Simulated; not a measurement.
**AsH (triplet): one geometry, many settings**

Aim: run AsH (triplet) at one geometry under a spread of methods and options, and see what each costs and gives.

Program: an electronic-structure code, Gaussian basis. Level of theory: the settings change from run to run. These are calculated values, not measurements.

13 further runs of the same task are left out: 5 that didn't finish, 8 set aside as unsound or not needed. Runs told in other sessions of the task aren't counted.

**1. The geometry**

The geometry is a PBE0/def2-TZVPD stationary point (not a proven minimum) of the parent state, kept for this charge and spin. No spin-orbit coupling is included. The filled d shell of As may be among the frozen orbitals whatever the setting's name suggests.

2 atoms, charge 0, spin multiplicity 3.

Atoms are counted from 1 here; the program's logs count them from 0.

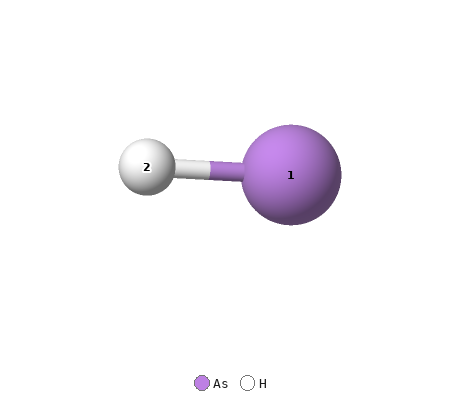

The structure; arsenic purple, hydrogen white; atoms are numbered from 1 in the order of the file.

**2. CCSD on UHF/pcseg-2**

File in.yaml:

```yaml
crystal:
  periodic: [false, false, false]
  atoms:
    - {symbol: As, position_ang: [0.000000, 0.000000, 0.000000]}
    - {symbol: H, position_ang: [0.000000, 0.000000, 1.547800]}
basis:
  gaussian: {orbitals: pcseg-2}
magnetization: {spin_polarized: true, initial_magnetization: 2}
correlation: {method: ccsd, electrons: valence}
```

On the command line:

```
$ dft run in.yaml --threads 1 --pin off --events-out ev --progress --plain --max-ram 2393MiB
```

Standard output:

```text
Functional definition: HF
  name "HF"
  cite "Fock, Z. Phys. 61, 126 (1930) doi:10.1007/BF01340294"
  parent pbe
  exchange = exact_x
  correlation = 0
371 factors; integrals over basis functions are off by at most 1.0e-3 eV
mean field evaluation 1: about -60811.0689 eV, gradient 5.3e0 eV
mean field evaluation 2: about -60811.0691 eV, gradient 5.3e0 eV
mean field evaluation 4: about -60811.4337 eV, gradient 4.9e-1 eV
mean field evaluation 8: about -60811.4362 eV, gradient 5.9e-4 eV
mean field evaluation 16: about -60811.4362 eV, gradient 2.1e-6 eV
mean field -60811.43624148 eV, -2234.7790624025 hartree, gradient 2.1e-6 eV, S^2 2.020042; 0 other end points of the search recorded, 0 dependent functions left out
9 core orbitals not correlated: weight in the atoms' cores, before any rotation towards them, 1.000 or more for the frozen orbitals, at most 0.000 for the correlated occupied ones
reference -60811.43624148 eV, -2234.7790624025 hartree; 9, 7 occupied and 39, 41 virtual orbitals, 371 factors
second order -4.41670119 eV of doubles, -0.00000000 eV of singles
cycle   1  -4.68083129 eV  change   -2.6e-1 eV  update   5.7e-2
cycle   2  -4.88219811 eV  change   -2.0e-1 eV  update   2.0e-2
cycle   3  -4.89460348 eV  change   -1.2e-2 eV  update   7.4e-3
cycle   4  -4.89602445 eV  change   -1.4e-3 eV  update   2.2e-3
cycle   5  -4.89577590 eV  change    2.5e-4 eV  update   5.2e-4
cycle   6  -4.89569693 eV  change    7.9e-5 eV  update   1.8e-4
cycle   7  -4.89575318 eV  change   -5.6e-5 eV  update   6.0e-5
cycle   8  -4.89575412 eV  change   -9.3e-7 eV  update   1.6e-5
Total energy: -60816.33199560 eV, -2234.9589780479 hartree
```

Run time: 1.3 s. Hardware: 1 thread of Arm Neoverse V1, shared host.

From the report: ⟨S²⟩ of the determinant 2.020 (pure triplet: 2.00); correlation -4.8958 eV; T1 0.011; largest double amplitude 0.05.

**3. MRCISD+Q(6,4)/def2-SVPD**

File in.yaml:

```yaml
crystal:
  periodic: [false, false, false]
  atoms:
    - {symbol: As, position_ang: [0.000000, 0.000000, 0.000000]}
    - {symbol: H, position_ang: [0.000000, 0.000000, 1.547800]}
basis:
  gaussian: {orbitals: def2-SVPD}
magnetization: {spin_polarized: false, initial_magnetization: 2}
correlation: {method: fic_mrcisd_q, electrons: outside_noble_gas, active_space: {window: {electrons: 6, orbitals: 4}}}
```

Same command.

Standard output:

```text
Functional definition: HF
  name "HF"
  cite "Fock, Z. Phys. 61, 126 (1930) doi:10.1007/BF01340294"
  parent pbe
  exchange = exact_x
  correlation = 0
438 factors; integrals over basis functions are off by at most 1.1e-3 eV
mean field evaluation 1: about -60803.0733 eV, gradient 5.5e0 eV
mean field evaluation 2: about -60803.0741 eV, gradient 5.5e0 eV
mean field evaluation 4: about -60803.2982 eV, gradient 9.8e-1 eV
mean field evaluation 8: about -60803.3002 eV, gradient 1.6e-4 eV
mean field -60803.30021203 eV, -2234.4800688351 hartree, gradient 1.1e-6 eV, S^2 2.000000; 0 other end points of the search recorded, 0 dependent functions left out
reference -60803.30021203 eV, -2234.4800688351 hartree; 18, 16 occupied and 28, 30 virtual orbitals, 438 factors
state -60803.30021203 eV, -2234.4800688350 hartree
contracted CI cycle   1: correlation 0.00000000 eV, 0.0000000000 hartree, residual 1.18e1 eV
contracted CI cycle   2: correlation -2.65720835 eV, -0.0976506056 hartree, residual 2.08e0 eV
contracted CI cycle   3: correlation -2.76246300 eV, -0.1015186429 hartree, residual 5.21e-1 eV
contracted CI cycle   4: correlation -2.76917268 eV, -0.1017652189 hartree, residual 1.44e-1 eV
contracted CI cycle   5: correlation -2.76964661 eV, -0.1017826356 hartree, residual 3.79e-2 eV
contracted CI cycle   6: correlation -2.76967509 eV, -0.1017836820 hartree, residual 9.83e-3 eV
contracted CI cycle   7: correlation -2.76967686 eV, -0.1017837473 hartree, residual 2.21e-3 eV
contracted CI cycle   8: correlation -2.76967696 eV, -0.1017837508 hartree, residual 5.02e-4 eV
state -60803.30021203 eV, -2234.4800688350 hartree; corrected -60806.26170077 eV, -2234.5889015390 hartree
Total energy: -60806.26170077 eV, -2234.5889015390 hartree
```

Wall time 0.81 s (1 thread of Arm Neoverse V1, shared host).

From the report: 2 determinants; active occupations 2.00, 2.00, 1.00, 1.00.

**4. CASCI(4,7)/6-31G***

File in.yaml:

```yaml
crystal:
  periodic: [false, false, false]
  atoms:
    - {symbol: As, position_ang: [0.000000, 0.000000, 0.000000]}
    - {symbol: H, position_ang: [0.000000, 0.000000, 1.547800]}
basis:
  gaussian: {orbitals: "6-31G*"}
magnetization: {spin_polarized: false, initial_magnetization: 2}
hamiltonian: {pseudopotentials: {relativity: none}}
correlation: {active_space: {window: {electrons: 4, orbitals: 7}, fixed_orbitals: true}}
scf: {lower_state_search: off}
```

Same command.

Standard output:

```text
Functional definition: HF
  name "HF"
  cite "Fock, Z. Phys. 61, 126 (1930) doi:10.1007/BF01340294"
  parent pbe
  exchange = exact_x
  correlation = 0
these checks for a lower state are left out or cut short: stability, starts, cluster_reference, orbital_swaps, neighbouring_geometries, increment
363 factors; integrals over basis functions are off by at most 6.7e-4 eV
mean field evaluation 1: about -60802.6162 eV, gradient 5.5e0 eV
mean field evaluation 2: about -60802.6247 eV, gradient 5.5e0 eV
mean field evaluation 4: about -60802.8604 eV, gradient 1.0e0 eV
mean field evaluation 8: about -60802.8620 eV, gradient 4.5e-4 eV
mean field -60802.86198591 eV, -2234.4639643220 hartree, gradient 1.9e-6 eV, S^2 2.000000; 0 other end points of the search recorded, 0 dependent functions left out
reference -60802.86198591 eV, -2234.4639643220 hartree; 18, 16 occupied and 19, 21 virtual orbitals, 363 factors
state -60803.17480359 eV, -2234.4754601596 hartree
WARN: the results are in doubt because the space or a class takes a part of the degenerate orbitals at 10.5316 eV
Total energy: -60803.17480359 eV, -2234.4754601596 hartree
In doubt: the space or a class takes a part of the degenerate orbitals at 10.5316 eV
Checks for a lower state left out: stability, starts, cluster_reference, orbital_swaps, neighbouring_geometries, increment
```

It took 0.3 s on 1 thread of Arm Neoverse V1, shared host.

From the report: 92 determinants; active occupations 1.98, 1.00, 1.00, 0.02, 0.00, 0.00, 0.00. Mind the lines of doubt at the end of the log.

**5. MP2 on UHF/aug-cc-pVDZ**

File in.yaml:

```yaml
crystal:
  periodic: [false, false, false]
  atoms:
    - {symbol: As, position_ang: [0.000000, 0.000000, 0.000000]}
    - {symbol: H, position_ang: [0.000000, 0.000000, 1.547800]}
basis:
  gaussian: {orbitals: aug-cc-pVDZ}
magnetization: {spin_polarized: true, initial_magnetization: 2}
correlation: {method: mp2, electrons: outside_noble_gas}
```

Launched as before.

Standard output:

```text
Functional definition: HF
  name "HF"
  cite "Fock, Z. Phys. 61, 126 (1930) doi:10.1007/BF01340294"
  parent pbe
  exchange = exact_x
  correlation = 0
509 factors; integrals over basis functions are off by at most 1.1e-3 eV
mean field evaluation 1: about -60809.9211 eV, gradient 5.0e0 eV
mean field evaluation 2: about -60809.9212 eV, gradient 5.0e0 eV
mean field evaluation 4: about -60810.2654 eV, gradient 4.5e-1 eV
mean field evaluation 8: about -60810.2687 eV, gradient 2.8e-4 eV
mean field -60810.26868275 eV, -2234.7361554105 hartree, gradient 2.1e-6 eV, S^2 2.018934; 0 other end points of the search recorded, 0 dependent functions left out
14 core orbitals not correlated: weight in the atoms' cores, before any rotation towards them, 1.000 or more for the frozen orbitals, at most 0.000 for the correlated occupied ones
reference -60810.26868275 eV, -2234.7361554105 hartree; 4, 2 occupied and 27, 29 virtual orbitals, 509 factors
second order -2.12425456 eV of doubles, -0.00000000 eV of singles
Total energy: -60812.39293731 eV, -2234.8142203257 hartree
```

Wall time 0.57 s (1 thread of Arm Neoverse V1, shared host).

From the report: ⟨S²⟩ of the determinant 2.019 (pure triplet: 2.00).

**6. CCSDT on UHF/6-31G***

File in.yaml:

```yaml
crystal:
  periodic: [false, false, false]
  atoms:
    - {symbol: As, position_ang: [0.000000, 0.000000, 0.000000]}
    - {symbol: H, position_ang: [0.000000, 0.000000, 1.547800]}
basis:
  gaussian: {orbitals: "6-31G*"}
magnetization: {spin_polarized: true, initial_magnetization: 2}
correlation: {method: ccsdt, electrons: outside_noble_gas}
scf: {omitted_lower_state_checks: [cluster_reference]}
```

Same command.

Standard output:

```text
Functional definition: HF
  name "HF"
  cite "Fock, Z. Phys. 61, 126 (1930) doi:10.1007/BF01340294"
  parent pbe
  exchange = exact_x
  correlation = 0
these checks for a lower state are left out or cut short: cluster_reference
543 factors; integrals over basis functions are off by at most 6.5e-8 eV
mean field evaluation 1: about -60802.6944 eV, gradient 5.2e0 eV
mean field evaluation 2: about -60802.6992 eV, gradient 5.2e0 eV
mean field evaluation 4: about -60803.0107 eV, gradient 4.8e-1 eV
mean field evaluation 8: about -60803.0137 eV, gradient 6.6e-4 eV
mean field -60803.01371677 eV, -2234.4695403284 hartree, gradient 2.9e-6 eV, S^2 2.017249; 0 other end points of the search recorded, 0 dependent functions left out
14 core orbitals not correlated: weight in the atoms' cores, before any rotation towards them, 1.000 or more for the frozen orbitals, at most 0.000 for the correlated occupied ones
reference -60803.01371677 eV, -2234.4695403284 hartree; 4, 2 occupied and 19, 21 virtual orbitals, 543 factors
second order -1.81923590 eV of doubles, -0.00000000 eV of singles
cycle   1  -2.19245257 eV  change   -3.7e-1 eV  update   5.3e-2
cycle   2  -2.39093746 eV  change   -2.0e-1 eV  update   2.3e-2
cycle   3  -2.40572778 eV  change   -1.5e-2 eV  update   6.0e-3
cycle   4  -2.40727249 eV  change   -1.5e-3 eV  update   2.1e-3
cycle   5  -2.40655469 eV  change    7.2e-4 eV  update   1.0e-3
cycle   6  -2.40704548 eV  change   -4.9e-4 eV  update   4.6e-4
cycle   7  -2.40729764 eV  change   -2.5e-4 eV  update   1.9e-4
cycle   8  -2.40720292 eV  change    9.5e-5 eV  update   7.0e-5
cycle   9  -2.40720192 eV  change    1.0e-6 eV  update   2.4e-5
cycle  10  -2.40721562 eV  change   -1.4e-5 eV  update   6.2e-6
cycle  11  -2.40721504 eV  change    5.8e-7 eV  update   1.8e-6
cycle  12  -2.40721469 eV  change    3.4e-7 eV  update   5.4e-7
Total energy: -60805.42093147 eV, -2234.5580038367 hartree
Checks for a lower state left out: cluster_reference
```

Run time: 1.3 s. Hardware: 1 thread of Arm Neoverse V1, shared host.

From the report: ⟨S²⟩ of the determinant 2.017 (pure triplet: 2.00); correlation -2.4072 eV; T1 0.013; largest double amplitude 0.09.

(Continued in part 2 of 2.)
